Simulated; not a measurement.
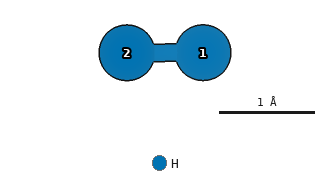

*The structure as given in the input (ball-and-stick view, seen at a tilt; atoms are numbered from 1 in the order of the input).*

Bond lengths as drawn: H–H 0.81 Å.

**Geometry relaxation, with input and output: H$_{2}$**

- system: H$_{2}$
- method: RKS PBE0-D4/def2-TZVP

Figures and captions count atoms from 1; the log counts them from 0 in places.

The input:
```yaml
crystal:
  periodic: [false, false, false]
  atoms:
    - {symbol: H, position_ang: [-1.022289, 0.564124, -0.999819]}
    - {symbol: H, position_ang: [-0.505982, 0.074104, -1.377220]}
basis:
  gaussian: {orbitals: def2-TZVP}
hamiltonian: {xc: pbe0, dispersion: d4}
relax: {f_tol: 0.005, max_steps: 200}
```

Launched with:
```bash
dft run in.yaml --threads 8 --pin off --events-out ev --progress --plain --max-ram 19148MiB
```

Log:
```
Functional definition: PBE0
  name "PBE0"
  cite "Adamo & Barone, J. Chem. Phys. 110, 6158 (1999) doi:10.1063/1.478522"
  cite "Perdew, Burke & Ernzerhof, Phys. Rev. Lett. 77, 3865 (1996) doi:10.1103/PhysRevLett.77.3865"
  parent pbe
  parameter a = 0.25
  parameter kappa = 0.804
  parameter beta = 0.06672455060314922
  exchange = (1 - a)*pbe_x(kappa = kappa, mu = beta*pi^2/3) + a*exact_x
  correlation = pbe_c(beta = beta)
88 factors; their error is unknown
mean field evaluation 1: about -31.6632 eV, gradient 4.5e0 eV
mean field evaluation 2: about -31.7315 eV, gradient 6.2e-1 eV
mean field evaluation 4: about -31.7319 eV, gradient 4.6e-2 eV
mean field evaluation 8: about -31.7319 eV, gradient 1.1e-5 eV
mean field -31.73189396 eV, -1.1661255945 hartree, gradient 1.1e-5 eV, S^2 0.000000; 0 other end points of the search recorded, 0 dependent functions left out
the calculation of the forces begins
reference -31.73191022 eV, -1.1661261918 hartree; 1, 1 occupied and 11, 11 virtual orbitals, 88 factors
relax step   1: F+E_penalty+E_count = -31.73359415 eV  Δ(F+E_penalty+E_count) = +0.000e0 eV  max|allowed force component| = 1.146e0 eV/Å  Δτ_max = 0.0000 Å  (15 SCF iters, accepted)
these checks for a lower state are left out or cut short: starts, cluster_reference, orbital_swaps, neighbouring_geometries, increment
88 factors; their error is unknown
mean field evaluation 16: about -31.7876 eV, gradient 8.5e-6 eV
mean field -31.78763774 eV, -1.1681741404 hartree, gradient 8.5e-6 eV, S^2 0.000000; 0 other end points of the search recorded, 0 dependent functions left out
the calculation of the forces begins
reference -31.78765355 eV, -1.1681747215 hartree; 1, 1 occupied and 11, 11 virtual orbitals, 88 factors
relax step   2: F+E_penalty+E_count = -31.78924213 eV  Δ(F+E_penalty+E_count) = -5.565e-2 eV  max|allowed force component| = 1.765e-1 eV/Å  Δτ_max = 0.0335 Å  (17 SCF iters, accepted)
these checks for a lower state are left out or cut short: starts, cluster_reference, orbital_swaps, neighbouring_geometries, increment
88 factors; their error is unknown
mean field -31.78865249 eV, -1.1682114320 hartree, gradient 8.1e-6 eV, S^2 0.000000; 0 other end points of the search recorded, 0 dependent functions left out
the calculation of the forces begins
reference -31.78866836 eV, -1.1682120149 hartree; 1, 1 occupied and 11, 11 virtual orbitals, 88 factors
relax step   3: F+E_penalty+E_count = -31.79025907 eV  Δ(F+E_penalty+E_count) = -1.017e-3 eV  max|allowed force component| = 2.609e-3 eV/Å  Δτ_max = 0.0038 Å  (18 SCF iters, accepted)
88 factors; their error is unknown
mean field evaluation 32: about -31.7887 eV, gradient 9.6e-4 eV
```

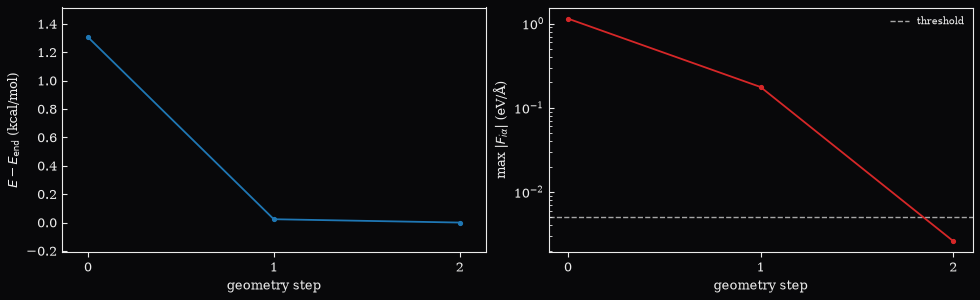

*Progress of the relaxation, step by step (the first geometry is step 0 here and step 1 in the log).*

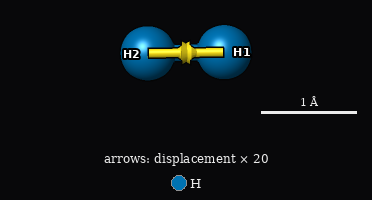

*The starting structure with the displacements as yellow arrows, magnified 20 times (ball-and-stick view, seen at a tilt). The two geometries are laid on each other by the best rigid fit.*

The largest moves after the best rigid fit, 0.030 Å, are those of H1 and H2. Among the contacts that change: H1–H2 0.806 → 0.746 Å. Over 2 geometry steps the energy falls by 1.31 kcal/mol. Largest force component: 1.1 eV/Å at the start, 0.0026 eV/Å at the end. (Atoms are counted from 1 in the order of the input.)

```
mean field -31.78865249 eV, -1.1682114320 hartree, gradient 8.1e-6 eV, S^2 0.000000; 1 other end points of the search recorded, 0 dependent functions left out
the calculation of the forces begins
reference -31.78866836 eV, -1.1682120149 hartree; 1, 1 occupied and 11, 11 virtual orbitals, 88 factors
Total energy: -31.79027493 eV, -1.1682710555 hartree
Atom 0 at    -1.003239     0.546044    -1.013744 Å, force     0.002609    -0.002476    -0.001907 eV/Å
Atom 1 at    -0.525032     0.092184    -1.363295 Å, force    -0.002609     0.002476     0.001907 eV/Å
Dipole moment:     0.000000    -0.000000    -0.000000 e Å
```

Trajectory as extended XYZ (Å, eV, eV/Å), 3 frames, from step=1 to step=3:
```
2
Properties=species:S:1:pos:R:3:forces:R:3 step=1 energy=-31.73359
H    -1.0223    0.5641   -0.9998    1.1458  -1.0875  -0.8375
H    -0.5060    0.0741   -1.3772   -1.1458   1.0875   0.8375
2
Properties=species:S:1:pos:R:3:forces:R:3 step=2 energy=-31.78924
H    -1.0008    0.5437   -1.0155   -0.1765   0.1675   0.1290
H    -0.5275    0.0945   -1.3615    0.1765  -0.1675  -0.1290
2
Properties=species:S:1:pos:R:3:forces:R:3 step=3 energy=-31.79026
H    -1.0032    0.5460   -1.0137    0.0026  -0.0025  -0.0019
H    -0.5250    0.0922   -1.3633   -0.0026   0.0025   0.0019
```

Summary:

| quantity | value |
| --- | --- |
| outcome | converged |
| total energy | −31.7903 eV |
| mean-field energy | −31.7887 eV |
| dispersion energy | −0.0016 eV |
| SCF solution under orbital rotations | stable |
| largest force (length of the vector) at the end | 0.004 eV/Å |
| dipole moment | 0.00 D |
| hardware | 8 threads of Intel Xeon @ 2.50GHz, 180 GiB of memory available, shared host |
| peak memory | 0.55 GiB |

The PBE0-D4/def2-TZVP relaxation behind this (2 atoms in its input) needed 0.5 s of wall time on 8 threads of Intel Xeon at 2.5 GHz. The machine was shared, and the program was a development build.
